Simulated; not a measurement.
# Ti_Sn in SnO2 (P4_2/mnm), charge 0, part 2 of 2

How does the lattice of SnO2 (P4_2/mnm) respond to Ti_Sn at charge 0, and which states lie at the filling edge? The model is a cell of 72 host atoms with 1 Sn taken out and 1 Ti put in.

Plane-wave PAW DFT, r2SCAN; relaxation and single points of a defect supercell.

So far: The structure; Geometry, r2SCAN.

### Step 3. Single point on the relaxed structure

Level of this step: plane-wave PAW DFT, r2SCAN; single point of a neutral defect supercell on the structure relaxed with r2SCAN; PAW set soft_1.

Defect states can disperse in a cell of this size, so the energy is taken again at a 2×2×2 shifted mesh, on the relaxed structure. This run also reports how far each state near the gap is spread.

The sampling is now a 2×2×2 shifted mesh.

q0.point/input.yaml reads:

```yaml
crystal:
  checkpoint: "../q0.relax.run"
  host: checkpoint
basis:
  ecutwfc: 500
  xc_grid: 2
hamiltonian:
  xc: r2scan
  pseudopotentials: { kind: paw, paw: { folder: soft_1 } }
kpoints:
  mp_grid: { grid: [2, 2, 2], shift: [0.5, 0.5, 0.5] }
scf:
  occupations: { method: fermi_dirac, width: 0.01 }
  max_iter: 100
output:
  forces: true
  eigenvalues: true
  charged_corrections:
    epsilon: [4.6, 4.6, 4.91]
    static_epsilon: [13.48, 13.48, 10.42]
    defect_position: [0.5, 0.5, 0.666667]
  eigenstates: { localisation: true }
  populations: true
  band_densities: [{ bands: [v1, v1] }, { bands: [c1, c1] }]
  write_density: true
  write_potential: true
  volumetric_format: npy
checkpoint:
  read: "../q0.relax.run"
  write: "../q0.point.run"
  compress: false
  write_wavefunctions: false
  write_every: 100000
```

Run with:

```console
$ dft run input.yaml --threads 4 --pin off --max-ram 15073MiB --backend cpu --events-out ev --progress --plain --runs-dir out
```

Numbers of over 12 decimals in the logs are rounded to 6 here.

Output:

```text
[...]
crystal.checkpoint: the structure is that of <dir>, a `relax` run, at its step 5: its result, under r2scan at a charge of 0 e; 72 atoms read, 0 with a starting moment; crystal.structure_sha256 for this input is
[...]
Crystal: 72 atoms, lattice volume = 869.415 Å³
Basis set: ecut = 500 eV, 22119 PW (Γ), exchange–correlation on 144×144×144 points (8 copies of the dense FFT grid, shifted against one another)
Bands: 383, of which v1, the nominal top of the filled ones, is band 311 counted from 1 (310 counted from 0)
Symmetry: 1 space group operations
[...]
k-points: 4 of 8 (time reversal used)
[...]
SCF iter   5: F=-168700.483395 eV  HF=-168700.483395 eV  |F-HF|=9.40e-9  |Δ(HF+E_count)|=   1.27e-7  Δρ=4.13e-6  dr2=9.96e-8  dr2_τ=1.06e-8  ethr=1.61e-11  ⟨swp⟩=13.5  Hψ=11373  notcnv=0
SCF 1 converged in 5 iterations: F = -168700.483395 eV  dr2 = 9.96e-8
[...]
SCF converged after 5 iterations
Free energy (F): -168700.483395 eV
[...]
Internal energy: -168700.483395 eV  (E = F + TS)
E sigma→0 (E₀):  -168700.483395 eV
Fermi energy:    10.197526 eV
[...]
--- Forces (eV/Å), atoms counted from 1 ---
  atom   1  Sn    -0.00016479    -0.00986888    -0.00623553
  atom   2  Sn     0.00010103     0.00178187     0.00487211
  [... 15 atoms left out ...]
  atom  18  O     -0.00024562    -0.00206900    -0.00014897
  [... 9 atoms left out ...]
  atom  28  O     -0.00452587     0.00265228     0.00220034
  [... 5 atoms left out ...]
  atom  34  O      0.00014265     0.00692341    -0.00130250
  atom  35  O      0.00377037     0.00493897    -0.00135315
  [... 9 atoms left out ...]
  atom  45  O     -0.00199622    -0.00358627     0.00219129
  [... 5 atoms left out ...]
  atom  51  O      0.00685260    -0.00300675     0.00184646
  [... 4 atoms left out ...]
  atom  56  Sn     0.00189960     0.00072679     0.00198418
  [... 5 atoms left out ...]
  atom  62  Sn     0.00025705    -0.00449203    -0.00473623
  [... 5 atoms left out ...]
  atom  68  Ti     0.00073114    -0.00067062    -0.00041105
  [... 2 atoms left out ...]
  atom  71  O      0.00132618     0.00164017    -0.00024919
  [... 1 atom left out ...]
  max |Σ_I F_I| component: 5.16e-4 eV/Å
--- Band table (eV) ---
[...]
[... further k-points left out ...]
--- Löwdin populations: 72 sites ---
  site symbol       q [e]
     0     Sn     12.1451
     1     Sn     12.1482
  [... 15 atoms left out ...]
    17      O      6.8215
  [... 9 atoms left out ...]
    27      O      6.8189
  [... 5 atoms left out ...]
    33      O      6.8188
    34      O      6.8623
  [... 9 atoms left out ...]
    44      O      6.8189
  [... 5 atoms left out ...]
    50      O      6.8187
  [... 4 atoms left out ...]
    55     Sn     12.1497
  [... 5 atoms left out ...]
    61     Sn     12.1497
  [... 5 atoms left out ...]
    67     Ti     10.4098
  [... 2 atoms left out ...]
    70      O      6.8214
  [... 1 atom left out ...]
  spilling = 0.004967 (of n_electrons = 622.000000)
--- Band densities, each state counted as filled ---
  window                                       electrons  max residual (eV)  cut levels
  bands: [v1, v1]                               2.000000             1.7e-9           0
  bands: [c1, c1]                               2.000000             1.0e-4           0
```

Wall time 2.4 min (4 threads of Arm Neoverse V2, shared host); peak memory 7.3 GiB.

Under r2SCAN at a 2×2×2 shifted mesh the largest force component on this structure is 0.01 eV/Å.

States next to the filling edge at the first k-point, on the run's own zero (eigenstates.tsv). The participation number counts the atoms that a state is spread over, of 72; bands count from 0.

| spin | band | energy (eV) | occupation | participation | largest share on | share |
| --- | --- | --- | --- | --- | --- | --- |
| both | 305 | 8.234 | 2.00 | 39.1 | O30 | 0.04 |
| both | 306 | 8.254 | 2.00 | 33.7 | O60 | 0.06 |
| both | 307 | 8.327 | 2.00 | 33.5 | O53 | 0.06 |
| both | 308 | 8.342 | 2.00 | 35.8 | O72 | 0.05 |
| both | 309 | 8.400 | 2.00 | 20.7 | O71 | 0.11 |
| both | 310 | 8.689 | 2.00 | 43.7 | O71 | 0.05 |
| both | 311 | 11.737 | 0.00 | 3.5 | Ti68 | 0.53 |
| both | 312 | 11.764 | 0.00 | 15.9 | Ti68 | 0.23 |
| both | 313 | 12.257 | 0.00 | 1.9 | Ti68 | 0.73 |
| both | 314 | 12.340 | 0.00 | 1.7 | Ti68 | 0.77 |
| both | 315 | 13.193 | 0.00 | 48.8 | Sn20 | 0.04 |

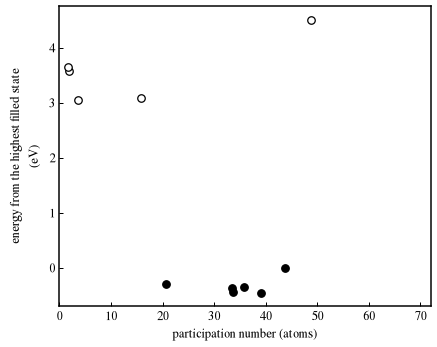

States next to the filling edge at the first k-point: energy against spread. Filled marks are occupied, open marks empty.

Under r2SCAN at the first k-point of a 2×2×2 shifted mesh, the highest filled state is spread over 44 of 72 atoms, and the lowest empty one, 3.05 eV above it, is spread over 4 of 72 atoms.

Valence electrons by atom (Löwdin), nearest atoms first, with the excess over far atoms of the same element, which can also hold differences between inequivalent host sites (the log counts sites from 0):

| atom | distance from the centre (Å) | electrons | excess |
| --- | --- | --- | --- |
| Ti68 | 0.01 | 10.410 | - |
| O28 | 1.98 | 6.819 | -0.043 |
| O45 | 1.99 | 6.819 | -0.043 |
| O34 | 1.99 | 6.819 | -0.043 |
| O51 | 1.99 | 6.819 | -0.044 |
| O18 | 2.00 | 6.821 | -0.041 |
| O71 | 2.01 | 6.821 | -0.041 |
| Sn62 | 3.18 | 12.150 | 0.004 |

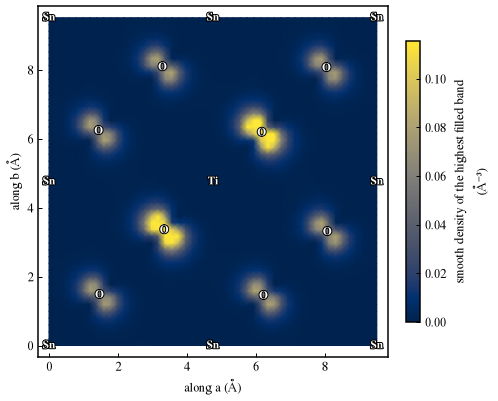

Smooth density of the highest filled band in the ab plane at fractional z = 0.667, through the centre, with atoms of Sn and O and Ti within 0.45 Å of it.

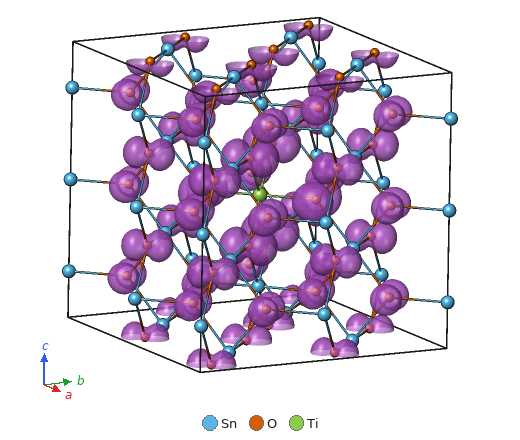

Surface of smooth density of the highest filled band = 0.0076 Å⁻³, which holds about 70 % of the integral of its size.

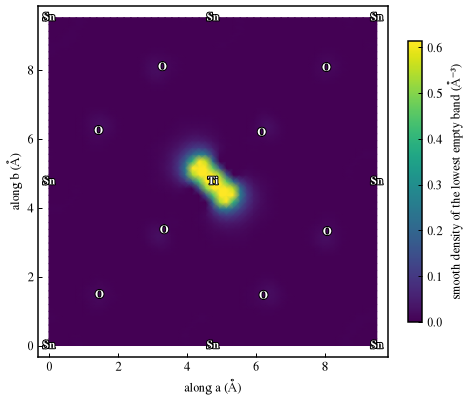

Smooth density of the lowest empty band in the ab plane at fractional z = 0.667, through the centre, with atoms of Sn and O and Ti within 0.45 Å of it.

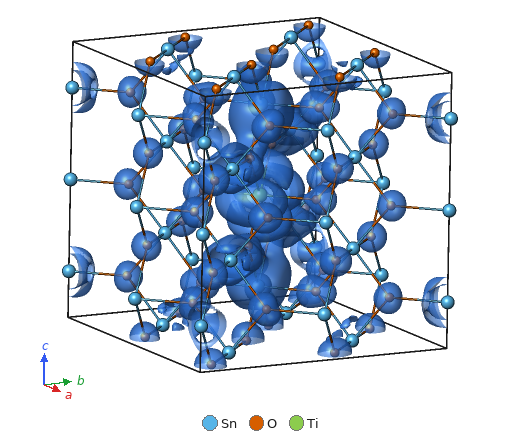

Surface of smooth density of the lowest empty band = 0.0032 Å⁻³, which holds about 70 % of the integral of its size.

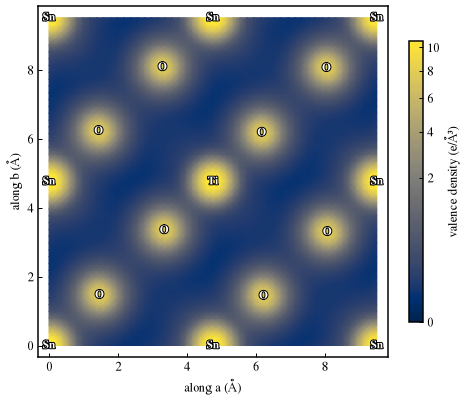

Valence density in the ab plane at fractional z = 0.667, through the centre, with atoms of Sn and O and Ti within 0.45 Å of it. It is the smooth field of the valence electrons, not physical close to the nuclei. The colour scale is stretched toward low values.

### Step 4. Summary of results

- charge: 0
- total moment: none, the run has no spin polarisation
- energy gained in the first finished relaxation of this state as set up: 1.83 eV, from the randomly displaced start
- largest displacement from the ideal sites: 0.08 Å
- neighbours of Ti68: O 1.99, O 1.99, O 1.99, O 1.99, O 2.00, O 2.00 Å
- move of Ti68 off its site: 0.00 Å
- highest filled state at the first k-point: spread over 44 of 72 atoms
- lowest empty state at the first k-point: 3.05 eV above it, spread over 4 of 72 atoms

**Reading.** At charge 0 the cell relaxes by 1.83 eV from its start (a figure that depends in part on that start) in its first finished relaxation; after the last one (r2SCAN) atoms stand up to 0.08 Å from the ideal sites; at the first k-point the highest filled state is spread over 44 of 72 atoms and the lowest empty one lies 3.05 eV above it. place-levels (r2SCAN) holds charge 0 at 0 μB, and puts (0/−1) at 1.80 eV (with band filling) above the valence top, with a gap of 1.80 eV. The energy fell by 1.827 eV from the randomly displaced start; against the sites as typed, O51 ends farthest off, by 0.08 Å, once the mean shift is taken out. Keep in mind: r2SCAN makes the gap too small and tends to spread out bound carriers; spin–orbit coupling, which can matter with heavy atoms, is left out.

[Logs are printed without paths, hosts, clocks, repeated set-up lines and the standing remarks that a program may print on its own settings, such as how far it seeks lower states.]

[Hosts, paths, dates, database ids (printed as entryN), source tags and the programs' standing remarks are cut or masked in the printed files.]

[A defect's name tells the site on which it was built; relaxed atoms can leave that site.]

[For some hosts the program warned that the k-mesh of the response run may be too coarse for force constants and the static dielectric constant; such warnings are not shown here.]
